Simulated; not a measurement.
# Single-point calculation, with input and output: LaAs

System: LaAs (Fm-3m, 2 atoms in the cell).
Method: DFT, PBEsol, PAW with the program's default frozen-core files, fully relativistic files with spin-orbit coupling; levels and slopes on a fine mesh.

The structure derives from an entry of the Crystallography Open Database. It belongs to a series of runs on one base structure; here: spin-orbit coupling on, PAW files. Figures and captions count atoms from 1; the log counts them from 0 in places.

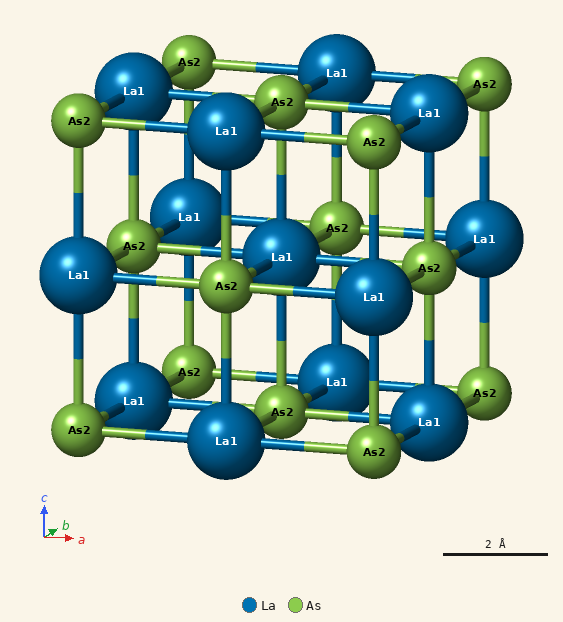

*The structure as given in the input (ball-and-stick view of the cell 4 times as large as that of the calculation, set on its symmetry axes, seen slightly off an axis; atoms are numbered from 1 in the order of the input).*

Near neighbours in the crystal (not all of them lie inside the picture): La has 6 As at 3.06 Å; As has 6 La at 3.06 Å.

The input
```yaml
crystal:
  lattice:
    - [0.0, 3.05563938607, 3.05563938607]
    - [3.05563938607, 0.0, 3.05563938607]
    - [3.05563938607, 3.05563938607, 0.0]
  atoms:
    - { symbol: La, position: [0.5, 0.5, 0.5] }
    - { symbol: As, position: [0.0, 0.0, 0.0] }
kpoints:
  mp_grid: { grid: [10, 10, 10] }
scf:
  occupations: { method: fermi_dirac, width: 0.05 }
hamiltonian:
  xc: pbesol
  pseudopotentials: { kind: paw_fr }
magnetization:
  noncollinear: true
  spin_orbit: true
output:
  forces: true
  stress: true
  eigenvalues: true
  eigenstates:
    nscf_kmesh: { grid: [12, 12, 12] }
    de_dk: true
    e_range: [-14, 14]
checkpoint:
  write: ck
  write_wavefunctions: false
```

Machine: 1 thread of Arm Neoverse V2, 112 GiB of memory available, shared host.

Launched with:
```bash
dft run input.yaml --threads 1 --pin off --max-ram 3072MiB --backend cpu --events-out ev --progress --plain --runs-dir out
```

The program's output
```
Engine: dft, aarch64-unknown-linux-gnu
Pseudopotentials: kind: paw_fr
Pseudopotential: La, paw_fr, valence charge 11, recommended cutoff 420 eV (normal), La.paw#standard-fr
Pseudopotential: As, paw_fr, valence charge 15, recommended cutoff 420 eV (normal), As.paw#standard-fr
Functional definition: PBEsol
  exchange = pbesol_x
  correlation = pbesol_c
non-collinear run that drives no moment, with spin-orbit: no starting moment large enough to seed its density (crystal.atoms[].spin), no starting occupations that ask for one, no magnetisation constraint and no magnetic field, so the semilocal B_xc is pinned to zero
Crystal: 2 atoms, lattice volume = 57.061 Å³
Basis set: ecut = 420 eV, 1139 PW (Γ), exchange–correlation on 60×60×60 points (8 copies of the dense FFT grid, shifted against one another)
Bands: 34, of which v1, the nominal top of the filled ones, is band 26 counted from 1 (25 counted from 0)
Symmetry: 48 space group operations + 48 with time reversal
Magnetic group: BNS 225.117 (UNI 1619), of the structure as read, at distance tolerance 3.8e-5 Å
k-points: 47 of 1000
Projection manifold: j_resolved (fully-relativistic pseudo-atomic orbitals)
Non-local potential: La, projectors of the file, l = 0: 3, l = 1: 4, l = 2: 4, l = 3: 6
Non-local potential: As, projectors of the file, l = 0: 2, l = 1: 4, l = 2: 6, l = 3: 2
PAW form: soft (Blöchl's): semilocal exchange-correlation on the pseudo side does not see the compensation charge
PAW frozen core: La, regenerated for the run's functional, and the local potential with it (the file was generated under x = pbe(κ = 0.804, μ = 0.2195149727645171), c = pbe(β = 0.06672455060314922))
PAW frozen core: As, regenerated for the run's functional, and the local potential with it (the file was generated under x = pbe(κ = 0.804, μ = 0.2195149727645171), c = pbe(β = 0.06672455060314922))
PAW one-centre angular grid: La, 590 points (default); XC on 64 Gauss nodes
PAW one-centre angular grid: As, 590 points (default); XC on 64 Gauss nodes
Initial density: superposition of atomic densities (chi_scale 0.1, normalization cell, long waves kept (reshape's long-wave potential 0.00 eV rms))
Initial wavefunctions: pseudopotential atomic-orbital guess
Functional: x = pbesol(κ = 0.804, μ = 0.12345679012345678), c = pbesol(β = 0.046)
SCF iter   1: F=—  HF=-10983.036817 eV  |F-HF|=—  |Δ(HF+E_count)|=         —  Δρ=3.48e-2  dr2=9.90e-1  dr2_m=0.00e0 (ungated)  ethr=3.10e-3  |M|=0.00e0 ∫|m|=0.00e0 μB  |m|>n=0.0e0 m-floor=0.0e0 τ_xc=0.0e0  β_m=0.30  ⟨swp⟩=4.7  Hψ=3806  notcnv=0
preconditioner: auto → Kerker (q_TF=auto, 2.393 Å⁻¹)  [metal: Δε(μ)=0.039 eV  Ē_g=10.592 eV  σ=0.050 eV  W_gap=0.19  n_scr=14 (ndim 8)  ℏωp=18.4 eV  f_vac=0.000  D(μ)=0.32/eV (n_scr^D=0)]
spin=Noncollinear: Kerker preconditioning applied to the charge; magnetization (m_x, m_y, m_z) channels mix plain (no charge-response kernel on spin).
SCF iter   2: F=—  HF=-10982.858613 eV  |F-HF|=—  |Δ(HF+E_count)|=   1.78e-1  Δρ=2.52e-2  dr2=4.62e-1  dr2_m=0.00e0 (ungated)  ethr=3.10e-3  |M|=0.00e0 ∫|m|=0.00e0 μB  |m|>n=0.0e0 m-floor=0.0e0 τ_xc=0.0e0  β_m=0.58  ⟨swp⟩=3.0  Hψ=1270  notcnv=0  defer=58
SCF iter   3: F=—  HF=-10982.719749 eV  |F-HF|=—  |Δ(HF+E_count)|=   1.39e-1  Δρ=7.99e-3  dr2=3.27e-2  dr2_m=0.00e0 (ungated)  ethr=1.78e-3  |M|=0.00e0 ∫|m|=0.00e0 μB  |m|>n=0.0e0 m-floor=0.0e0 τ_xc=0.0e0  β_m=0.62  ⟨swp⟩=3.6  Hψ=1259  notcnv=0  defer=58
SCF iter   4: F=—  HF=-10982.712083 eV  |F-HF|=—  |Δ(HF+E_count)|=   7.67e-3  Δρ=2.77e-3  dr2=6.89e-3  dr2_m=0.00e0 (ungated)  ethr=1.26e-4  |M|=0.00e0 ∫|m|=0.00e0 μB  |m|>n=0.0e0 m-floor=0.0e0 τ_xc=0.0e0  β_m=0.79  ⟨swp⟩=3.1  Hψ=1626  notcnv=0  defer=58
SCF iter   5: F=—  HF=-10982.711289 eV  |F-HF|=—  |Δ(HF+E_count)|=   7.94e-4  Δρ=8.04e-4  dr2=5.28e-4  dr2_m=0.00e0 (ungated)  ethr=2.65e-5  |M|=0.00e0 ∫|m|=0.00e0 μB  |m|>n=0.0e0 m-floor=0.0e0 τ_xc=0.0e0  β_m=0.89  ⟨swp⟩=2.0  Hψ=968  notcnv=0  defer=58
SCF iter   6: F=—  HF=-10982.711320 eV  |F-HF|=—  |Δ(HF+E_count)|=   3.10e-5  Δρ=2.45e-4  dr2=4.64e-5  dr2_m=0.00e0 (ungated)  ethr=2.03e-6  |M|=0.00e0 ∫|m|=0.00e0 μB  |m|>n=0.0e0 m-floor=0.0e0 τ_xc=0.0e0  β_m=0.94  ⟨swp⟩=2.0  Hψ=1380  notcnv=0  defer=58
SCF iter   7: F=—  HF=-10982.711323 eV  |F-HF|=—  |Δ(HF+E_count)|=   2.85e-6  Δρ=4.31e-5  dr2=1.04e-6  dr2_m=0.00e0 (ungated)  ethr=1.78e-7  |M|=0.00e0 ∫|m|=0.00e0 μB  |m|>n=0.0e0 m-floor=0.0e0 τ_xc=0.0e0  β_m=0.97  ⟨swp⟩=3.0  Hψ=1380  notcnv=0  defer=58
SCF iter   8: F=—  HF=-10982.711324 eV  |F-HF|=—  |Δ(HF+E_count)|=   6.64e-7  Δρ=6.72e-6  dr2=3.48e-8  dr2_m=0.00e0 (ungated)  ethr=4.01e-9  |M|=0.00e0 ∫|m|=0.00e0 μB  |m|>n=0.0e0 m-floor=0.0e0 τ_xc=0.0e0  β_m=0.99  ⟨swp⟩=2.0  Hψ=1408  notcnv=0  defer=58
SCF iter   9: F=—  HF=-10982.711324 eV  |F-HF|=—  |Δ(HF+E_count)|=   7.33e-9  Δρ=6.43e-7  dr2=1.33e-10  dr2_m=0.00e0 (ungated)  ethr=1.34e-10  |M|=0.00e0 ∫|m|=0.00e0 μB  |m|>n=0.0e0 m-floor=0.0e0 τ_xc=0.0e0  β_m=0.99  ⟨swp⟩=2.0  Hψ=1382  notcnv=0  defer=58
SCF iter  10: F=-10982.711324 eV  HF=-10982.711324 eV  |F-HF|=1.82e-12  |Δ(HF+E_count)|=  9.82e-11  Δρ=6.84e-8  dr2=1.47e-12  dr2_m=0.00e0 (ungated)  ethr=1.00e-12  |M|=0.00e0 ∫|m|=0.00e0 μB  |m|>n=0.0e0 m-floor=0.0e0 τ_xc=0.0e0  ⟨swp⟩=13.4  Hψ=4849  notcnv=0
SCF 1 converged in 10 iterations: F = -10982.711324 eV  dr2 = 1.47e-12
  greatest PAW one-centre occupation: 0.999 electrons in one spin orbital (limit 2), on the As atom at site 1 (counted from 0), in its partial waves of l = 2
```

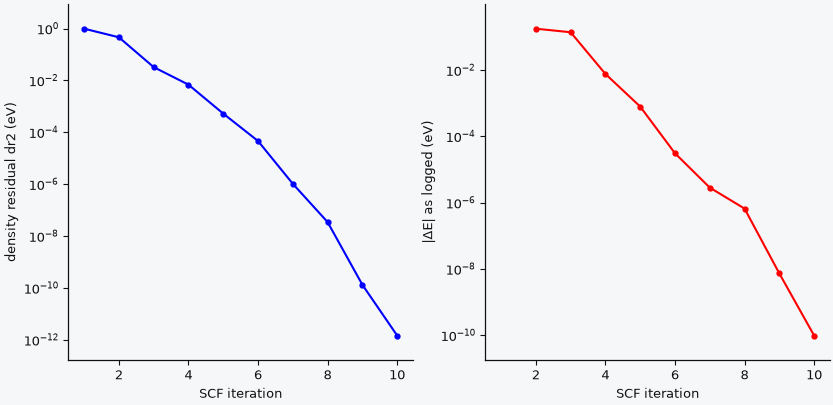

*Convergence of the self-consistent field: density residual dr2 and size of the energy change against the SCF iteration.*

The residual falls at every step.

```
NSCF: frozen V_eff on 72 k-points
SCF converged after 10 iterations
Magnetization: |M| = 0.0000 μB,  M = (+0.0000, +0.0000, +0.0000) μB
Absolute magnetization: 0.0000 μB (∫|m|)
  site 0: m = (+0.0000, +0.0000, +0.0000) μB, |m| = 0.0000 μB  (R = 1.26 Å)
  site 1: m = (+0.0000, +0.0000, +0.0000) μB, |m| = 0.0000 μB  (R = 1.26 Å)
Free energy (F): -10982.711324 eV
Harris-Foulkes:  -10982.711324 eV  (|F-HF|=1.82e-12)
Internal energy: -10982.709643 eV  (E = F + TS)
E sigma→0 (E₀):  -10982.710484 eV
Entropy (-TS):   -0.001681 eV (-0.840 meV/atom)
Fermi energy:    10.096319 eV
--- Per-component energies (eV) ---
  E_band       = -263.419216
  E_kinetic    = 296.095681
  E_local      = -2216.363049  (includes V_loc(G=0)·N_el)
  E_nonlocal   = -570.987047
  E_hartree    = 1145.037143
  E_xc         = -217.656520
  E_vxc        = -227.266358  (∫ρ·V_xc dr)
  E_paw        = -7127.384172  (= ΣΔE_a)
  E_vpaw       = 165.027278  (= ΣTr[D̂ρ^β])
  E_aug_tail   = 0.000007  (compensation charges beyond the density's cutoff)
  E_ewald      = -2292.591994
  E_core_change = 1.140309  (= ΣΔE_core)
  E_smearing   = -0.001681  (= −TS)
  E_closure    = -0.000000  (closes the sum)
  Σ components = -10982.711324   (vs F -10982.711324, Δ=0.00e0)
--- Forces (eV/Å), atoms counted from 1 ---
  atom   1  La     0.00000000    -0.00000000    -0.00000000
  atom   2  As    -0.00000000     0.00000000    -0.00000000
  max |Σ_I F_I| component: 2.16e-29 eV/Å
--- Stress (GPa, compression-positive) ---
       -0.098834       0.000000      -0.000000
        0.000000      -0.098834      -0.000000
       -0.000000       0.000000      -0.098834
  P = ⅓ Tr σ = -0.0988 GPa (-0.988 kbar)
--- Band table (eV; the first three rows and the last of 47) ---
  k-point 0: bands = ["-24.3601", "-24.3601", "-24.3601", "-24.3601", "-23.6348", "-23.6348", "-23.6348", "-23.6348", "-23.6274", "-23.6274", "-21.8318", "-21.8318", "-7.1350", "-7.1350", "-4.6529", "-4.6529", "-4.6529", "-4.6529", "0.1482", "0.1482", "9.9965", "9.9965", "10.2846", "10.2846", "10.2846", "10.2846", "11.6698", "11.6698", "11.6698", "11.6698", "11.7637", "11.7637", "12.4795", "12.4795"]
  k-point 1: bands = ["-24.3601", "-24.3601", "-24.3601", "-24.3601", "-23.6348", "-23.6348", "-23.6347", "-23.6347", "-23.6274", "-23.6274", "-21.8277", "-21.8277", "-7.1529", "-7.1529", "-4.7134", "-4.7134", "-4.6567", "-4.6567", "0.2814", "0.2814", "9.5823", "9.5823", "9.8543", "9.8543", "9.9528", "9.9528", "11.6937", "11.6937", "11.8135", "11.8135", "11.8691", "11.8691", "12.6091", "12.6091"]
  k-point 2: bands = ["-24.3601", "-24.3601", "-24.3600", "-24.3600", "-23.6349", "-23.6349", "-23.6347", "-23.6347", "-23.6273", "-23.6273", "-21.8171", "-21.8171", "-7.2010", "-7.2010", "-4.8576", "-4.8576", "-4.6665", "-4.6665", "0.6270", "0.6270", "8.6378", "8.6378", "9.2354", "9.2354", "9.3518", "9.3518", "11.7373", "11.7373", "12.1267", "12.1267", "12.1645", "12.1645", "12.7702", "12.7702"]
  k-point 46: bands = ["-24.3611", "-24.3611", "-24.3599", "-24.3599", "-23.6375", "-23.6375", "-23.6347", "-23.6347", "-23.6270", "-23.6270", "-21.7700", "-21.7700", "-7.3456", "-7.3456", "-5.0289", "-5.0289", "-4.9477", "-4.9477", "0.8614", "0.8614", "8.4182", "8.4182", "8.8720", "8.8720", "9.0333", "9.0333", "11.7349", "11.7349", "12.4305", "12.4305", "12.7046", "12.7046", "12.9166", "12.9166"]
--- Fermi surface from the table of eigenstates, both spin states counted (twice the sheets' area in a run without spin) ---
  How far the three rows differ hints at the mesh's error and does not bound it.
  reading                E - E_F (eV)   area (Å⁻²)  resistivity times mean free path along x, y, z (Ω·m²), under one mean free path over the surface
  by tetrahedra                0.0449        1.178  2.5947e-14  2.5947e-14  2.5947e-14
  by the states' slopes        0.0080        1.723  1.7747e-14  1.7747e-14  1.7747e-14
  on every second point  not read: on its mesh, or on one of the eight of every second point, the electrons fill whole bands (an insulator's do; a metal wants a denser output.eigenstates.nscf_kmesh)
```

Key numbers

| quantity | value |
| --- | --- |
| outcome | converged |
| space group (tolerance 0.01 Å) | Fm-3m (225) |
| electrons treated | 26 |
| free energy | −10982.7113 eV |
| Fermi energy | 10.096 eV |
| net moment of the cell | 0.00 μB |
| integrated absolute moment | 0.00 μB |
| pressure | −0.10 GPa |
| largest force (length of the vector) | under 0.001 eV/Å |
| wall time | 53 s |
| peak memory | 0.57 GiB |
